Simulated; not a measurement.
# Bands by layer and vacuum level of the (111) face of fcc Cu (9-atom slab)

Wanted: the bands by layer, the work function or ionisation potential, and valence spectra of the (111) face of fcc Cu (9-atom slab).

From the literature, measured:
- Work function, clean Cu(111) surface: 4.7 eV (secondary electron cutoff in photoemission; sputtered and annealed single crystal; 300 K). “Interplay of Adsorption Geometry and Work Function Evolution at the TCNE/Cu(111) Interface”, 2023, pmc:10749461.
- Band energy, Shockley surface state onset of bare Cu(111) relative to Fermi level: -455 meV (STS (dI/dV); sputtered and annealed Cu(111) single crystal, bare region; 1.4 K). “Local stiffness and work function variations of hexagonal boron nitride on Cu(111)”, 2021, pmc:8218540.
- Band energy, Shockley surface state, binding energy of band minimum below Fermi level: 390 meV (photoemission; flat Cu(111), quoted for comparison; Comparison value quoted in passing; measurement temperature not given). Quoted in “The Nature of Surface States on Vicinal Cu (775): An STM and Photoemission Study”, 2014, arxiv:1405.5823.

Program: an electronic-structure code. Level of theory: DFT, PBEsol, plane-wave PAW, default files, scalar-relativistic. Results are calculated unless marked as measured.

**1. The structure**

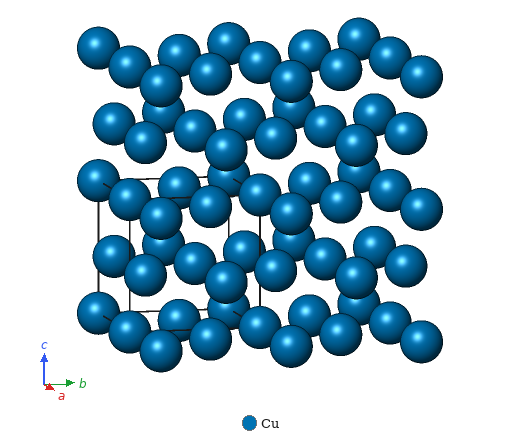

Start, viewed slightly off an axis; copper blue. 2×2×2 cells are drawn. This picture shows the conventional cell, with its axes. Some periodic images of atoms are drawn too.

**2. The crystal that the slab is cut from**

The crystal itself, as given and without relaxation, is the reference for what the surface changes.

Contents of input.yaml:

```yaml
crystal:
  lattice:
    - [0.0, 1.8075, 1.8075]
    - [1.8075, 0.0, 1.8075]
    - [1.8075, 1.8075, 0.0]
  atoms:
    - { symbol: Cu, position: [0.0, 0.0, 0.0] }
kpoints:
  mp_grid: { grid: [12, 12, 12] }
scf:
  occupations: { method: fermi_dirac, width: 0.05 }
  n_extra_bands: 4
hamiltonian:
  xc: pbesol
  pseudopotentials: { kind: paw }
output:
  forces: true
  stress: true
```

Run with:

```console
$ dft run input.yaml --threads 4 --pin off --max-ram 12288MiB --backend cpu --events-out ev --progress --plain --runs-dir out
```

Numbers of over 12 decimals in the logs are rounded to 6 here.

The program printed:

```text
scf.n_extra_bands = 4 over 10 filled bands (N_el = 19.0): the run solves 14 bands
Engine: dft, aarch64-unknown-linux-gnu
Pseudopotentials: kind: paw
Pseudopotential: Cu, paw, valence charge 19, recommended cutoff 420 eV (normal), Cu.paw
Functional definition: PBEsol
  exchange = pbesol_x
  correlation = pbesol_c
Crystal: 1 atoms, lattice volume = 11.810 Å³
Basis set: ecut = 420 eV, 259 PW (Γ), exchange–correlation on 36×36×36 points (8 copies of the dense FFT grid, shifted against one another)
Bands: 14, of which v1, the nominal top of the filled ones, is band 10 counted from 1 (9 counted from 0)
Symmetry: 48 space group operations
Space group: Fm-3m (ITA 225), of the structure as read, at distance tolerance 2.3e-5 Å
k-points: 72 of 1728
Non-local potential: Cu, projectors of the file, l = 0: 3, l = 1: 2, l = 2: 3, l = 3: 1
PAW form: soft (Blöchl's): semilocal exchange-correlation on the pseudo side does not see the compensation charge
PAW frozen core: Cu, regenerated for the run's functional, and the local potential with it (the file was generated under x = pbe(κ = 0.804, μ = 0.219515), c = pbe(β = 0.066725))
PAW one-centre angular grid: Cu, 590 points (default); XC on 64 Gauss nodes
Initial density: superposition of atomic densities (neutral atoms: chi_scale 0, normalization atom), corrected by the library's trained network
Initial wavefunctions: pseudopotential atomic-orbital guess
Functional: x = pbesol(κ = 0.804, μ = 0.123457), c = pbesol(β = 0.046)
SCF iter   1: F=—  HF=-6588.766824 eV  |F-HF|=—  |Δ(HF+E_count)|=         —  Δρ=2.13e-2  dr2=2.83e-2  ethr=1.77e-3  ⟨swp⟩=5.7  Hψ=5098  notcnv=0
preconditioner: auto → none  [insulator: Δε(μ)=0.157 eV  Ē_g=16.897 eV  σ=0.050 eV  W_gap=0.51  n_scr=0 (ndim 8)  ℏωp=35.8 eV  f_vac=0.000  D(μ)=0.30/eV (n_scr^D=0)  ε∞_Penn≈5.5]
SCF iter   2: F=—  HF=-6588.760316 eV  |F-HF|=—  |Δ(HF+E_count)|=   6.51e-3  Δρ=9.77e-4  dr2=4.13e-5  ethr=1.49e-4  ⟨swp⟩=2.8  Hψ=2178  notcnv=0  defer=17
SCF iter   3: F=—  HF=-6588.760297 eV  |F-HF|=—  |Δ(HF+E_count)|=   1.87e-5  Δρ=9.77e-4  dr2=4.96e-5  ethr=2.17e-7  ⟨swp⟩=2.0  Hψ=1699  notcnv=0  defer=17
SCF iter   4: F=—  HF=-6588.760321 eV  |F-HF|=—  |Δ(HF+E_count)|=   2.37e-5  Δρ=7.77e-5  dr2=2.99e-7  ethr=2.17e-7  ⟨swp⟩=1.0  Hψ=991  notcnv=0  defer=17
iter 5 did not close the SCF: its close was put off for the readings that it lacked (scf_convergence_deferred on its scf_iter line)
SCF iter   5: F=-6588.760321 eV  HF=-6588.760321 eV  |F-HF|=9.28e-11  |Δ(HF+E_count)|=   1.56e-7  Δρ=3.00e-6  dr2=5.11e-10  ethr=1.58e-9  ⟨swp⟩=1.9  Hψ=1323  notcnv=0  defer=17
SCF iter   6: F=-6588.760321 eV  HF=-6588.760321 eV  |F-HF|=3.64e-12  |Δ(HF+E_count)|=  5.50e-10  Δρ=2.71e-7  dr2=3.29e-12  ethr=2.69e-12  ⟨swp⟩=1.3  Hψ=3049  notcnv=0
SCF 1 converged in 6 iterations: F = -6588.760321 eV  dr2 = 3.29e-12
  greatest PAW one-centre occupation: 1.000 electrons in one spin orbital (limit 2), on the Cu atom at site 0 (counted from 0), in its partial waves of l = 0
SCF converged after 6 iterations
Free energy (F): -6588.760321 eV
Harris-Foulkes:  -6588.760321 eV  (|F-HF|=3.64e-12)
Internal energy: -6588.757612 eV  (E = F + TS)
E sigma→0 (E₀):  -6588.758966 eV
Entropy (-TS):   -0.002709 eV (-2.709 meV/atom)
Fermi energy:    16.496618 eV
--- Per-component energies (eV) ---
  E_band       = -361.315881
  E_kinetic    = 300.023723
  E_local      = -4049.356182  (includes V_loc(G=0)·N_el)
  E_nonlocal   = 391.487875
  E_hartree    = 1780.609616
  E_xc         = -88.982991
  E_vxc        = -115.331587  (∫ρ·V_xc dr)
  E_paw        = -1626.292427  (= ΣΔE_a)
  E_vpaw       = -449.359341  (= ΣTr[D̂ρ^β])
  E_aug_tail   = 0.000269  (compensation charges beyond the density's cutoff)
  E_ewald      = -3296.453696
  E_core_change = 0.206202  (= ΣΔE_core)
  E_smearing   = -0.002709  (= −TS)
  E_closure    = -0.000000  (closes the sum)
  Σ components = -6588.760321   (vs F -6588.760321, Δ=0.00e0)
--- Forces (eV/Å), atoms counted from 1 ---
  atom   1  Cu    -0.00000000     0.00000000    -0.00000000
  max |Σ_I F_I| component: 4.93e-32 eV/Å
--- Stress (GPa, compression-positive) ---
       -6.569804       0.000000       0.000000
        0.000000      -6.569804       0.000000
        0.000000       0.000000      -6.569804
  P = ⅓ Tr σ = -6.5698 GPa (-65.698 kbar)
```

It took 0.61 s on 4 threads of Arm Neoverse N1, shared host; peak memory 0.26 GiB.

The column dr2 measures how far the density is from self-consistency, as an energy; F and HF (Harris–Foulkes) agree once it is small.

This step gave:

- free energy: -6588.7603 eV
- energy at zero smearing: -6588.7590 eV
- smearing term TS: 0.002709 eV
- Fermi energy: 16.50 eV
- symmetry operations: 48
- pressure: -6.570 GPa

At this lattice the functional leaves a pressure of -6.6 GPa, which narrows the bands against the functional's own equilibrium.

The run ends at a pressure of -6.57 GPa.

**3. Relaxing the atoms**

System of this step: Cu. The cell holds 9 atoms: 9 Cu. Cell: a = 2.556 Å, b = 2.556 Å, c = 29.697 Å, α = 90.0°, β = 90.0°, γ = 60.0°. It derives from Cu. How the cell was made: stoichiometric; both faces alike. Regions: L1, 1 atom (1 Cu); L2, 1 atom (1 Cu); L3, 1 atom (1 Cu); mid, 1 atom (1 Cu); rest, 5 atoms (5 Cu). Vacuum lies along c.

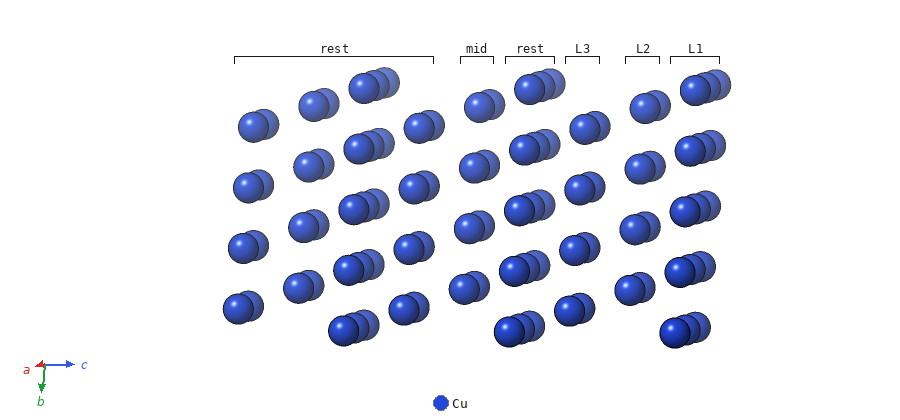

The cell of this step (copper blue). 2×4×1 cells are drawn. Some periodic images of atoms are drawn too.

Levels and vacuum steps follow bond lengths, so the atoms are relaxed first. 3 atoms are held to stand for the bulk.

Contents of input.yaml:

```yaml
crystal:
  lattice:
    - [2.556191014, 0.0, 0.0]
    - [1.278095507, 2.213726355, 0.0]
    - [0.0, 0.0, 29.696969785]
  atoms:
    - { symbol: Cu, position: [0.0, 0.0, 0.78112245] }
    - { symbol: Cu, position: [0.333333333, 0.333333333, 0.710841837] }
    - { symbol: Cu, position: [0.666666667, 0.666666667, 0.640561225] }
    - { symbol: Cu, position: [0.0, 0.0, 0.570280612] }
    - { symbol: Cu, position: [0.333333333, 0.333333333, 0.5] }
    - { symbol: Cu, position: [0.666666667, 0.666666667, 0.429719388] }
    - { symbol: Cu, position: [0.0, 0.0, 0.359438775] }
    - { symbol: Cu, position: [0.333333333, 0.333333333, 0.289158163] }
    - { symbol: Cu, position: [0.666666667, 0.666666667, 0.21887755] }
kpoints:
  mp_grid: { grid: [12, 12, 1] }
scf:
  occupations: { method: fermi_dirac, width: 0.05 }
  n_extra_bands: 9
hamiltonian:
  xc: pbesol
  pseudopotentials: { kind: paw }
output:
  forces: true
  write_potential: true
  volumetric_format: []
relax:
  f_tol: 0.03
  max_steps: 45
  constraints: [{ sites: [3, 4, 5] }]
```

The program printed:

```text
[...]
Crystal: 9 atoms, lattice volume = 168.046 Å³
Basis set: ecut = 420 eV, 3357 PW (Γ), exchange–correlation on 36×36×400 points (8 copies of the dense FFT grid, shifted against one another)
Bands: 95, of which v1, the nominal top of the filled ones, is band 86 counted from 1 (85 counted from 0)
Symmetry: 12 space group operations
[...]
k-points: 19 of 144
[...]
SCF iter   1: F=—  HF=-59297.756438 eV  |F-HF|=—  |Δ(HF+E_count)|=         —  Δρ=1.73e-2  dr2=3.01e-1  ethr=1.77e-3  ⟨swp⟩=6.1  Hψ=6622  notcnv=0  defer=8
[...]
SCF iter   6: F=-59297.693592 eV  HF=-59297.693592 eV  |F-HF|=3.05e-7  |Δ(HF+E_count)|=   1.42e-5  Δρ=5.09e-5  dr2=6.08e-6  ethr=1.32e-8  ⟨swp⟩=11.2  Hψ=18572  notcnv=0
SCF 1 converged in 6 iterations: F = -59297.693592 eV  dr2 = 6.08e-6
[...]
relax step   1: F+E_penalty+E_count = -59297.69359173 eV  Δ(F+E_penalty+E_count) = +0.000e0 eV  max|allowed force component| = 3.060e-1 eV/Å  Δτ_max = 0.0000 Å  (6 SCF iters, dr2 threshold 2.25e-5 eV, accepted)
[...]
iter 1 solved again at ethr=9.57e-5 eV; its pass at ethr=3.10e-3 eV (dr2=1.64e-1 eV) is discarded
[...]
SCF iter   8: F=-59297.734673 eV  HF=-59297.734673 eV  |F-HF|=8.15e-8  |Δ(HF+E_count)|=   1.83e-6  Δρ=3.70e-5  dr2=1.60e-6  ethr=3.42e-9  ⟨swp⟩=12.1  Hψ=18796  notcnv=0
SCF 2 converged in 8 iterations: F = -59297.734673 eV  dr2 = 1.60e-6
relax step   2: F+E_penalty+E_count = -59297.73467318 eV  Δ(F+E_penalty+E_count) = -4.108e-2 eV  max|allowed force component| = 1.862e-1 eV/Å  Δτ_max = 0.0879 Å  (8 SCF iters, dr2 threshold 5.85e-6 eV, accepted)
SCF iter   1: F=—  HF=-59297.837733 eV  |F-HF|=—  |Δ(HF+E_count)|=         —  Δρ=1.51e-2  dr2=3.14e-1  ethr=1.37e-3  ⟨swp⟩=5.6  Hψ=4392  notcnv=0  defer=26
[...]
SCF iter  10: F=-59297.754191 eV  HF=-59297.754191 eV  |F-HF|=1.74e-7  |Δ(HF+E_count)|=   3.46e-9  Δρ=9.97e-6  dr2=1.10e-7  ethr=1.27e-9  ⟨swp⟩=11.6  Hψ=17796  notcnv=0
SCF 3 converged in 10 iterations: F = -59297.754191 eV  dr2 = 1.10e-7
relax step   3: F+E_penalty+E_count = -59297.75419125 eV  Δ(F+E_penalty+E_count) = -1.952e-2 eV  max|allowed force component| = 1.123e-2 eV/Å  Δτ_max = 0.1178 Å  (10 SCF iters, dr2 threshold 2.17e-6 eV, accepted)
[...]
SCF iter   3: F=-59297.754191 eV  HF=-59297.754191 eV  |F-HF|=5.40e-8  |Δ(HF+E_count)|=   1.06e-7  Δρ=6.13e-6  dr2=4.84e-8  ethr=5.85e-11  ⟨swp⟩=8.5  Hψ=14723  notcnv=0
SCF 4 converged in 3 iterations: F = -59297.754191 eV  dr2 = 4.84e-8
relax step   4: F+E_penalty+E_count = -59297.75419129 eV  Δ(F+E_penalty+E_count) = -4.006e-8 eV  max|allowed force component| = 1.113e-2 eV/Å  Δτ_max = 0.0000 Å  (3 SCF iters, accepted)
NSCF: frozen V_eff on 19 k-points
the band table was solved once a step of the walk had ended and its energy, with any forces and stress, was formed, with the checks that follow a solve (8529 applications of the Hamiltonian). They found nothing against the state; the energy, forces and stress were not computed again (output.eigenvalues in the input reference)
WARN: The output density's exchange-correlation potential varies sharply where the density is thin. Do not read a vacuum level from v_tot or v_xc, or from such a field of the output density. On a cell that repeats whose density bears no net charge and no dipole along the vacuum's axis use v_es (v_loc + v_h of the components); under efield.dipole_correction with no amplitude use v_es + v_field, which holds any externa [...]
SCF converged after 3 iterations
Free energy (F): -59297.754191 eV
[...]
Internal energy: -59297.734087 eV  (E = F + TS)
E sigma→0 (E₀):  -59297.744139 eV
Entropy (-TS):   -0.020105 eV (-2.234 meV/atom)
Fermi energy:    8.689126 eV
[...]
--- Forces (eV/Å), atoms counted from 1 ---
  atom   1  Cu     0.00000000     0.00000000     0.01113273
  atom   2  Cu    -0.00000000     0.00000000    -0.00048269
  atom   3  Cu     0.00000000    -0.00000000    -0.00032559
  atom   4  Cu    -0.00000000    -0.00000000    -0.23198141
  atom   5  Cu     0.00000000     0.00000000     0.00000000
  atom   6  Cu     0.00000000     0.00000000     0.23198141
  atom   7  Cu     0.00000000     0.00000000     0.00032559
  atom   8  Cu     0.00000000    -0.00000000     0.00048269
  atom   9  Cu     0.00000000    -0.00000000    -0.01113273
  max |Σ_I F_I| component: 8.67e-18 eV/Å
--- Band table (eV; the first three rows and the last of 19) ---
  k-point 0: bands = [... 82 lower, 6.9051, 7.0122, 7.0122, 7.1365, 7.1365, 7.1675, 7.1675, 8.1390, ... 5 higher]
  k-point 1: bands = [... 82 lower, 6.8781, 6.9587, 7.0165, 7.1414, 7.1735, 7.2595, 7.7676, 8.6707, ... 5 higher]
  k-point 2: bands = [... 82 lower, 6.9284, 7.0257, 7.1537, 7.1893, 7.2989, 7.8481, 8.6372, 9.6727, ... 5 higher]
  k-point 18: bands = [... 82 lower, 11.9297, 11.9297, 12.0623, 12.0705, 12.0705, 12.3478, 12.3478, 12.9715, ... 5 higher]
--- Relaxed structure (4 steps of the walk, 4 accepted, 0 SCFs on fresh bases) ---
  F+E_penalty+E_count = -59297.75419129 eV   max|allowed force component| = 1.113e-2 eV/Å
  atoms:
    - { symbol: Cu, position: [-1.0318809799043793e-17, 0.0, 0.774194] }
    - { symbol: Cu, position: [0.333333, 0.333333, 0.706515] }
    - { symbol: Cu, position: [0.666667, 0.666667, 0.638448] }
    - { symbol: Cu, position: [0.0, 0.0, 0.570280612] }
    - { symbol: Cu, position: [0.333333, 0.333333, 0.5] }
    - { symbol: Cu, position: [0.666667, 0.666667, 0.429719] }
    - { symbol: Cu, position: [3.146707147632327e-18, 0.0, 0.361552] }
    - { symbol: Cu, position: [0.333333, 0.333333, 0.293485] }
    - { symbol: Cu, position: [0.666667, 0.666667, 0.225806] }
```

Run time: 36 s. Hardware: 4 threads; peak memory 0.75 GiB; 2.4 min of CPU time.

Step by step:

| step | energy less that of the first step (eV) | largest force component (eV/Å) |
| --- | --- | --- |
| 1 | 0.0000 | 0.3060 |
| 2 | -0.0411 | 0.1862 |
| 3 | -0.0606 | 0.0112 |
| 4 | -0.0606 | 0.0111 |

Forces are held to the 12 operations that the run works with; a distortion that breaks them can't arise in this run.

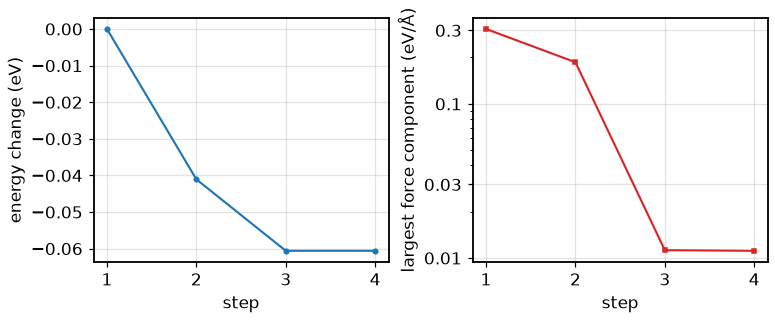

Energy and largest force along the relaxation.

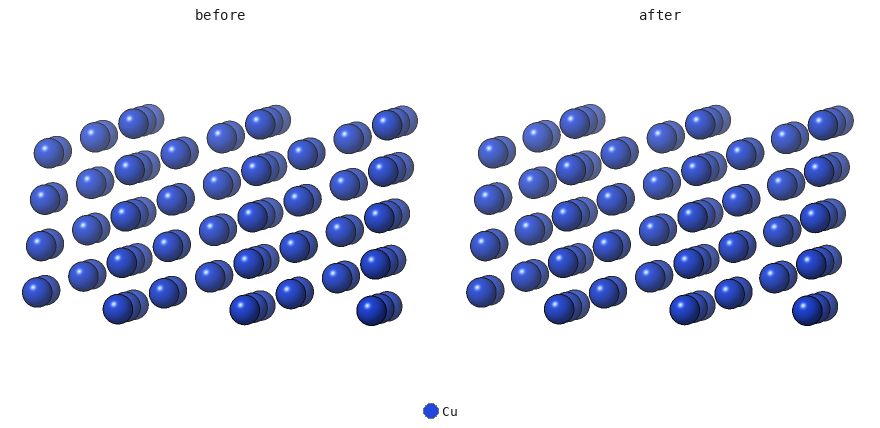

The structure before and after the relaxation, drawn at the same scale.

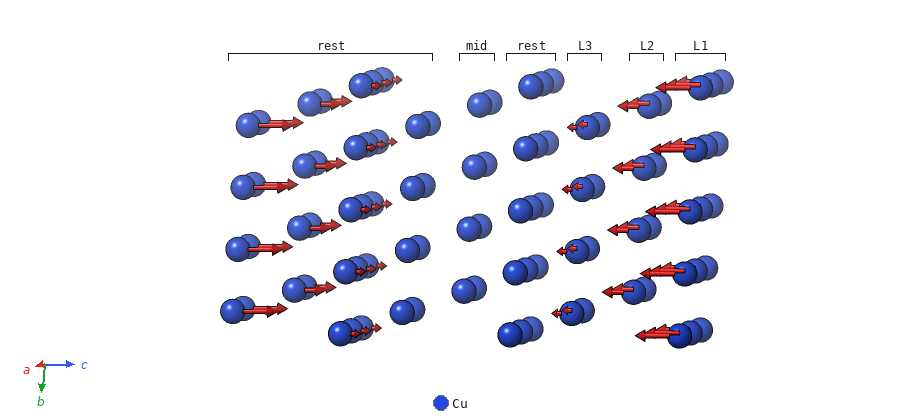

Displacements in the relaxation, exaggerated; the longest in the cell stands for 0.21 Å. 2×4×1 cells are drawn. Some periodic images of atoms are drawn too.

The atoms that moved most (Å):

| atom | dx | dy | dz | length |
| --- | --- | --- | --- | --- |
| Cu1 | 0.000 | 0.000 | -0.206 | 0.206 |
| Cu9 | 0.000 | 0.000 | 0.206 | 0.206 |
| Cu8 | 0.000 | 0.000 | 0.128 | 0.128 |
| Cu2 | 0.000 | 0.000 | -0.128 | 0.128 |
| Cu3 | 0.000 | 0.000 | -0.063 | 0.063 |
| Cu7 | 0.000 | 0.000 | 0.063 | 0.063 |

This step gave:

```
free energy               : -59297.7542 eV
energy at zero smearing   : -59297.7441 eV
smearing term TS          : 0.02010 eV
Fermi energy              : 8.689 eV
symmetry operations       : 12
work function, upper face : 4.918 eV
work function, lower face : 4.918 eV
```

The relaxation ends 6.7 meV an atom lower, with a largest force component of 0.011 eV/Å on the free atoms.

(Continued in part 2 of 3.)

[Logs are printed without paths, hosts, clocks, repeated set-up lines and the standing remarks that a program may print on its own settings, such as how far it seeks lower states.]

[Hosts, paths, dates, database ids (printed as entryN), source tags and the programs' standing remarks are cut or masked in the printed files.]

[Maps of the electrostatic potential energy from the program leave out the sawtooth potential of an applied field or a dipole correction, so their vacuum need not be flat; work functions include it.]
